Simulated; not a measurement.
**Ti5W: a closer look at a trial structure**

Aim: for this structure of Ti5W, see whether it has a gap, which orbitals make up the states near it and how charge is shared, tighten the relaxation, test it by its phonons and see how the gap depends on the level of theory.

Computed with an electronic-structure code (DFT PBE, scalar-relativistic, plane waves, PAW, unless a step names another level, unless a step's input says otherwise).

1 further run of the same task is left out (set aside as unsound or not needed). Runs told in other sessions of the task aren't counted.

## Step 1: The starting structure

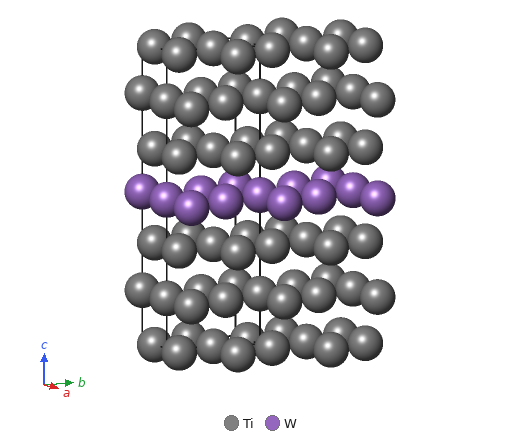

The starting structure, seen slightly off an axis (titanium grey, tungsten purple). 2×2×1 cells are drawn. Atoms on the faces are drawn again on the opposite ones. The cell drawn here is the conventional one.

Structure file:

```
Ti W
1.0
     1.56258   -2.32676    0.00000
     1.56258    2.32676    0.00000
     0.00000    0.00000   13.98880
Ti W
5 1
Direct
  0.00000 0.00000 0.83094
  0.50000 0.50000 0.65777
  0.50000 0.50000 0.34223
  0.00000 0.00000 0.16906
  0.50000 0.50000 0.00000
  0.00000 0.00000 0.50000
```

It is the end of an earlier relaxation with the same method, from a generated guess; it needn't be the stable form of this composition. At a tolerance of 0.05 Å it has space group Cmmm (No. 65); it has 16.95 Å³/atom, an uncorrected energy of +0.07 eV/atom over the elements.

## Step 2: Bands, states and charges

Contents of input.yaml:

```yaml
crystal:
  lattice:
    - [1.5625829515, -2.326764035, 0.0]
    - [1.5625829515, 2.326764035, 0.0]
    - [0.0, 0.0, 13.9888006135]
  atoms:
    - { symbol: Ti, position: [0.0, 0.0, 0.8309447206] }
    - { symbol: Ti, position: [0.5, 0.5, 0.6577730836] }
    - { symbol: Ti, position: [0.5, 0.5, 0.3422269164] }
    - { symbol: Ti, position: [0.0, 0.0, 0.1690552794] }
    - { symbol: Ti, position: [0.5, 0.5, 0.0] }
    - { symbol: W, position: [0.0, 0.0, 0.5] }
basis:
  ecutwfc: 420
kpoints:
  mp_grid: { grid: [14, 14, 4] }
  band_path:
    path:
      - [[0.0, 0.0, 0.0], [-0.5, 0.5, 0.0], [-0.36275128, 0.63724872, 0.0]]
      - [[0.36275128, 0.36275128, 0.0], [0.0, 0.0, 0.0], [0.0, 0.0, 0.5], [0.36275128, 0.36275128, 0.5]]
      - [[-0.36275128, 0.63724872, 0.5], [-0.5, 0.5, 0.5], [-0.5, 0.5, 0.0]]
      - [[0.0, 0.0, 0.0], [0.0, 0.5, 0.0], [0.0, 0.5, 0.5], [0.0, 0.0, 0.5], [-0.5, 0.5, 0.5]]
    npoints: 14
hamiltonian:
  xc: pbe
scf:
  occupations: { method: gaussian, width: 0.1 }
  n_extra_bands: 15
output:
  forces: true
  stress: true
  eigenvalues: true
  populations: true
  dos: { projected: true, de: 0.02, nscf_kmesh: { grid: [17, 17, 5] } }
  bader: true
  write_density: true
  write_potential: true
  elf: true
  volumetric_format: npy
```

The run is started by

```sh
dft run input.yaml --threads 1 --pin off --max-ram 2560MiB --backend cpu --events-out ev --progress --plain --runs-dir out
```

The program printed:

```text
Warning: RAYON_NUM_THREADS=1 ignored (pool sized by the plan → 1); use --threads N
scf.n_extra_bands = 15 over 37 filled bands (N_el = 74.0): the run solves 52 bands
Engine: dft, x86_64-unknown-linux-gnu
Pseudopotentials: kind: paw
Pseudopotential: Ti, paw, valence charge 12, recommended cutoff 420 eV (normal), Ti.paw
Pseudopotential: W, paw, valence charge 14, recommended cutoff 420 eV (normal), W.paw
Functional definition: PBE
  parameter kappa = 0.804
  parameter beta = 0.06672455060314922
  exchange = pbe_x(kappa = kappa, mu = beta*pi^2/3)
  correlation = pbe_c(beta = beta)
Crystal: 6 atoms, lattice volume = 101.720 Å³
Basis set: ecut = 420 eV, 1997 PW (Γ), exchange–correlation on 40×40×192 points (8 copies of the dense FFT grid, shifted against one another)
Bands: 52, of which v1, the nominal top of the filled ones, is band 37 counted from 1 (36 counted from 0)
Symmetry: 8 space group operations
Space group: Cmmm (ITA 65), of the structure as read, at distance tolerance 4.7e-5 Å
k-points: 171 of 784
Non-local potential: Ti, projectors of the file, l = 0: 3, l = 1: 2, l = 2: 3, l = 3: 1
Non-local potential: W, projectors of the file, l = 0: 3, l = 1: 2, l = 2: 2, l = 3: 1
PAW form: soft (Blöchl's): semilocal exchange-correlation on the pseudo side does not see the compensation charge
PAW one-centre angular grid: Ti, 590 points (default); XC on 64 Gauss nodes
PAW one-centre angular grid: W, 590 points (default); XC on 64 Gauss nodes
Initial density: superposition of atomic densities (neutral atoms: chi_scale 0, normalization atom), corrected by the library's trained network
Initial wavefunctions: pseudopotential atomic-orbital guess
Functional: x = pbe(κ = 0.804, μ = 0.2195149727645171), c = pbe(β = 0.06672455060314922)
SCF iter   1: F=—  HF=-22882.780313 eV  |F-HF|=—  |Δ(HF+E_count)|=         —  Δρ=1.35e-2  dr2=2.75e0  ethr=1.77e-3  ⟨swp⟩=4.3  Hψ=30597  notcnv=0  defer=2
preconditioner: auto → Kerker (q_TF=auto, 2.587 Å⁻¹)  [metal: Δε(μ)=0.001 eV  Ē_g=3.653 eV  σ=0.100 eV  W_gap=0.01  n_scr=30 (ndim 8)  ℏωp=18.8 eV  f_vac=0.000  D(μ)=12.27/eV (n_scr^D=164)]
SCF iter   2: F=—  HF=-22882.753939 eV  |F-HF|=—  |Δ(HF+E_count)|=   2.64e-2  Δρ=6.06e-3  dr2=5.06e-1  ethr=1.77e-3  ⟨swp⟩=1.0  Hψ=10260  notcnv=0  defer=1
SCF iter   3: F=—  HF=-22882.747780 eV  |F-HF|=—  |Δ(HF+E_count)|=   6.16e-3  Δρ=8.88e-4  dr2=1.15e-3  ethr=6.84e-4  ⟨swp⟩=1.0  Hψ=7769  notcnv=0  defer=2
SCF iter   4: F=—  HF=-22882.747713 eV  |F-HF|=—  |Δ(HF+E_count)|=   6.74e-5  Δρ=1.81e-4  dr2=2.59e-5  ethr=1.56e-6  ⟨swp⟩=1.9  Hψ=8753  notcnv=0  defer=2
SCF iter   5: F=—  HF=-22882.747734 eV  |F-HF|=—  |Δ(HF+E_count)|=   2.15e-5  Δρ=4.58e-5  dr2=2.18e-6  ethr=3.49e-8  ⟨swp⟩=2.5  Hψ=14425  notcnv=0  defer=7
SCF iter   6: F=—  HF=-22882.747734 eV  |F-HF|=—  |Δ(HF+E_count)|=   1.60e-7  Δρ=1.11e-5  dr2=1.73e-7  ethr=2.95e-9  ⟨swp⟩=2.4  Hψ=11744  notcnv=0  defer=7
SCF iter   7: F=-22882.747734 eV  HF=-22882.747734 eV  |F-HF|=4.84e-9  |Δ(HF+E_count)|=   4.89e-9  Δρ=1.66e-6  dr2=6.58e-9  ethr=1.35e-10  ⟨swp⟩=11.4  Hψ=50063  notcnv=0
SCF 1 converged in 7 iterations: F = -22882.747734 eV  dr2 = 6.58e-9
NSCF: frozen V_eff on 158 k-points
NSCF: frozen V_eff on 243 k-points
SCF converged after 7 iterations
Free energy (F): -22882.747734 eV
Harris-Foulkes:  -22882.747734 eV  (|F-HF|=4.84e-9)
Internal energy: -22882.686106 eV  (E = F + TS)
E sigma→0 (E₀):  -22882.716920 eV
Entropy (-TS):   -0.061628 eV (-10.271 meV/atom)
Fermi energy:    14.637103 eV
--- Per-component energies (eV) ---
  E_band       = -875.612220
  E_kinetic    = 1813.803800
  E_local      = -4892.654574  (includes V_loc(G=0)·N_el)
  E_nonlocal   = 42.685388
  E_hartree    = 1994.920112
  E_xc         = -754.267942
  E_vxc        = -848.568127  (∫ρ·V_xc dr)
  E_paw        = -13801.294574  (= ΣΔE_a)
  E_vpaw       = -980.718080  (= ΣTr[D̂ρ^β])
  E_aug_tail   = 0.000551  (compensation charges beyond the density's cutoff)
  E_ewald      = -7285.878867
  E_smearing   = -0.061628  (= −TS)
  E_closure    = -0.000000  (closes the sum)
  Σ components = -22882.747734   (vs F -22882.747734, Δ=0.00e0)
--- Forces (eV/Å), atoms counted from 1 ---
  atom   1  Ti     0.00000000    -0.00000000    -0.00143042
  atom   2  Ti     0.00000000     0.00000000    -0.00078193
  atom   3  Ti     0.00000000    -0.00000000     0.00078193
  atom   4  Ti     0.00000000     0.00000000     0.00143042
  atom   5  Ti    -0.00000000    -0.00000000     0.00000000
  atom   6  W     -0.00000000    -0.00000000     0.00000000
  max |Σ_I F_I| component: 2.17e-19 eV/Å
--- Stress (GPa, compression-positive) ---
        0.026062       0.000000      -0.000000
        0.000000       0.010394       0.000000
       -0.000000       0.000000       0.018292
  P = ⅓ Tr σ = 0.0182 GPa (0.182 kbar)
--- Band table (eV; the first three rows and the last of 171) ---
  k-point 0: bands = ["-58.6625", "-41.8484", "-41.8151", "-41.7677", "-41.7384", "-41.7317", "-22.9723", "-22.5992", "-22.4501", "-18.3424", "-18.1967", "-18.0048", "-17.8957", "-17.8876", "-17.8438", "-17.7776", "-17.7716", "-17.7504", "-17.7294", "-17.7020", "-17.7003", "-17.6926", "-17.6686", "-17.6685", "7.4649", "9.0769", "9.5883", "10.6205", "11.4514", "11.8495", "13.1323", "14.3331", "14.6679", "14.8399", "14.8607", "14.9178", "15.0653", "15.2428", "15.2752", "15.2926", "15.3436", "15.6639", "15.7617", "16.2675", "16.5435", "16.7114", "16.8316", "16.9665", "16.9786", "17.0779", "17.2075", "17.5914"]
  k-point 1: bands = ["-58.6625", "-41.8484", "-41.8150", "-41.7678", "-41.7380", "-41.7320", "-22.9724", "-22.5992", "-22.4501", "-18.3445", "-18.1884", "-18.0214", "-17.8877", "-17.8804", "-17.8432", "-17.7794", "-17.7763", "-17.7479", "-17.7305", "-17.7020", "-17.7003", "-17.6926", "-17.6686", "-17.6685", "7.4695", "8.9896", "9.7468", "10.5746", "11.3121", "11.9504", "13.1323", "14.3948", "14.6495", "14.8454", "14.8910", "14.9554", "15.0215", "15.1743", "15.2632", "15.2844", "15.4520", "15.6411", "15.6823", "16.1394", "16.7082", "16.7697", "16.8605", "16.9272", "17.0327", "17.0796", "17.1854", "17.5595"]
  k-point 2: bands = ["-58.6625", "-41.8484", "-41.8149", "-41.7680", "-41.7375", "-41.7324", "-22.9724", "-22.5992", "-22.4501", "-18.3466", "-18.1792", "-18.0369", "-17.8879", "-17.8663", "-17.8426", "-17.7820", "-17.7810", "-17.7454", "-17.7318", "-17.7020", "-17.7003", "-17.6926", "-17.6686", "-17.6685", "7.4742", "8.9252", "9.9082", "10.4996", "11.2093", "12.0177", "13.1323", "14.4698", "14.6355", "14.8290", "14.9216", "14.9652", "15.0620", "15.0772", "15.2701", "15.2942", "15.5336", "15.5924", "15.5964", "16.0621", "16.7118", "16.8444", "16.9873", "17.0247", "17.0810", "17.1388", "17.1602", "17.1635"]
  k-point 170: bands = ["-58.5734", "-41.7121", "-41.6871", "-41.6487", "-41.6172", "-41.6157", "-23.3818", "-22.9361", "-22.8042", "-18.4081", "-18.3621", "-18.3144", "-18.2758", "-18.2496", "-18.1555", "-18.1246", "-18.0722", "-18.0307", "-18.0065", "-17.9652", "-17.9455", "-17.9195", "-17.8021", "-17.7465", "10.3602", "11.1680", "11.8882", "12.3538", "12.5547", "12.6842", "12.9124", "12.9978", "13.3024", "13.4377", "13.7003", "14.8284", "15.0360", "15.0837", "16.0239", "16.0838", "16.2717", "16.4115", "16.7458", "17.0034", "17.9892", "18.1385", "18.1710", "18.4372", "18.4819", "18.6033", "18.6560", "18.7070"]
--- Löwdin populations: 6 sites ---
  site symbol       q [e]
     0     Ti     11.8758
     1     Ti     11.7954
     2     Ti     11.7954
     3     Ti     11.8758
     4     Ti     11.8783
     5      W     14.0378
  spilling = 0.010021 (of n_electrons = 74.000000)
--- Bader charges: 6 sites ---
  site symbol  charge [e]  shift [e]
     0     Ti     -0.0381     0.0000
     1     Ti      0.4907     0.0018
     2     Ti      0.4907     0.0018
     3     Ti     -0.0381     0.0000
     4     Ti      0.0054     0.0000
     5      W     -0.9106     0.0036
  estimated error of the sums over rays = 3.5e-4 e
```

Wall time 5.5 min (1 thread of Intel Xeon at 2.50GHz (Skylake/Cascade Lake), shared host); peak memory 1.1 GiB.

Site by site:

```csv
atom,Löwdin electrons,Bader charge (e),Bader volume (Å³)
Ti1,11.88,-0.04,17.6
Ti2,11.80,+0.49,14.3
Ti3,11.80,+0.49,14.3
Ti4,11.88,-0.04,17.6
Ti5,11.88,+0.01,17.2
W6,14.04,-0.91,20.8
```

The Löwdin counts miss 0.74 of the 74 electrons, which the atomic orbitals do not span, so they are no charges.

bands.tsv at the labelled points (eV, zero at the Fermi level; the bands nearest the Fermi level):

```
point  band 33  band 34  band 35  band 36  band 37  band 38  band 39  band 40
    Γ     0.03     0.20     0.22     0.28     0.43     0.61     0.64     0.66
    Y    -1.71    -0.95    -0.49    -0.47     0.39     0.73     0.98     1.70
   C0    -1.09    -0.81    -0.79    -0.56    -0.51    -0.49    -0.12     0.40
   Σ0    -1.09    -0.81    -0.79    -0.56    -0.51    -0.49    -0.12     0.40
    Γ     0.03     0.20     0.22     0.28     0.43     0.61     0.64     0.66
    Z     0.00     0.19     0.28     0.33     0.42     0.44     0.63     0.66
   A0    -0.99    -0.89    -0.72    -0.53    -0.43    -0.38    -0.32    -0.21
   E0    -0.99    -0.89    -0.72    -0.53    -0.43    -0.38    -0.32    -0.21
    T    -1.33    -1.20    -0.94     0.19     0.40     0.45     1.39     1.45
    Y    -1.71    -0.95    -0.49    -0.47     0.39     0.73     0.98     1.70
    Γ     0.03     0.20     0.22     0.28     0.43     0.61     0.64     0.66
    S    -0.74    -0.65    -0.56    -0.54    -0.17    -0.03     0.81     0.85
    R    -0.63    -0.57    -0.55    -0.52     0.00     0.13     0.21     0.25
    Z     0.00     0.19     0.28     0.33     0.42     0.44     0.63     0.66
    T    -1.33    -1.20    -0.94     0.19     0.40     0.45     1.39     1.45
```

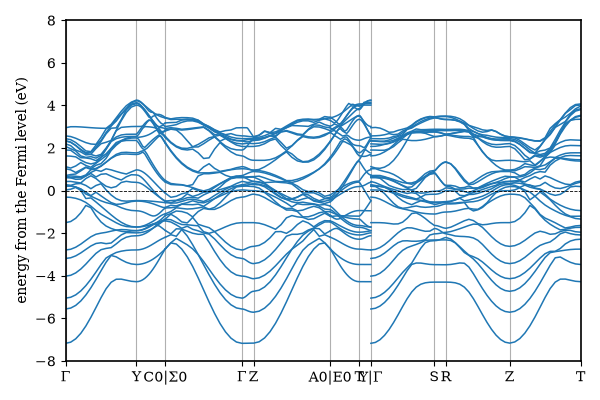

Bands along the path. Deeper bands lie below the window drawn.

States per cell in windows of 1 eV, from dos.tsv and pdos.tsv (zero at the Fermi level):

```
from  to  total  Ti 4s  Ti 3d  W 5d
  -7  -6   0.23   0.07   0.00  0.01
  -6  -5   0.45   0.23   0.01  0.02
  -5  -4   1.30   0.57   0.11  0.29
  -4  -3   2.72   1.01   0.48  0.98
  -3  -2   4.35   1.17   1.83  1.14
  -2  -1   6.67   0.58   4.30  1.51
  -1   0  10.24   0.32   8.14  1.12
   0   1   8.58   0.41   6.92  0.47
   1   2   4.14   0.05   3.53  0.44
```

The solved bands begin to run out at 2.3 eV, so nothing above is shown.

Below -7 eV lie 48 or so more states.

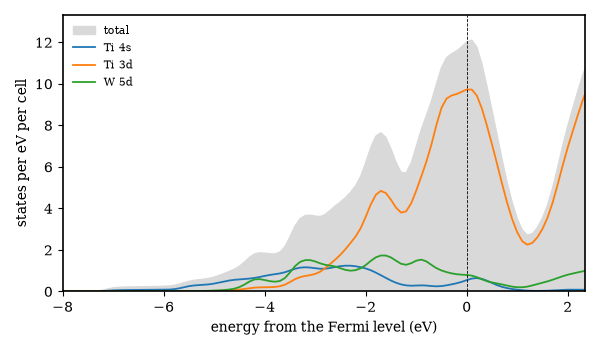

Total and projected density of states, smoothed over about 0.40 eV.

Axes a, b and c in the maps are those of this run's conventional cell (a, b, c = 3.125, 4.654, 13.989 Å).

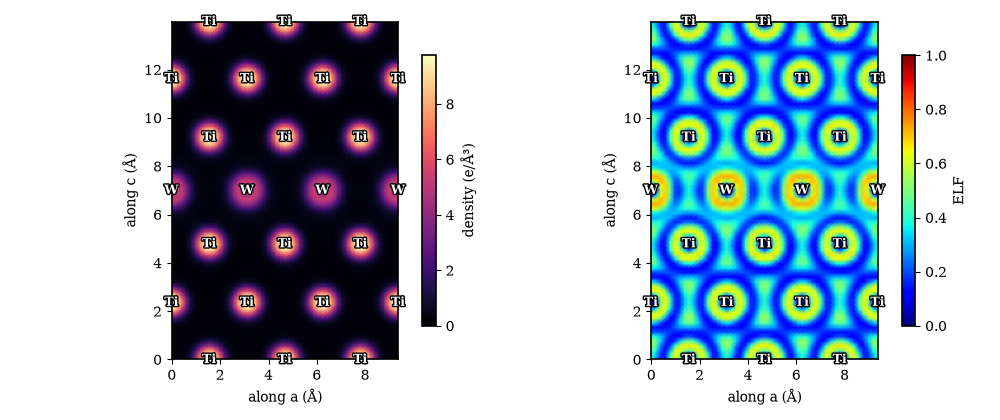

Density (left) and ELF (right) in a lattice plane of the grid's cell (edges 3.13 and 13.99 Å, at 0.000 of the third edge), which holds Ti and W. Only atoms in the plane are labelled. Both are smooth fields of the valence electrons: close to the nuclei they are not physical.

The highest ELF values outside the cores: 0.62 between the atoms, 1.8 Å from Ti.

[end of part 1 of 3]
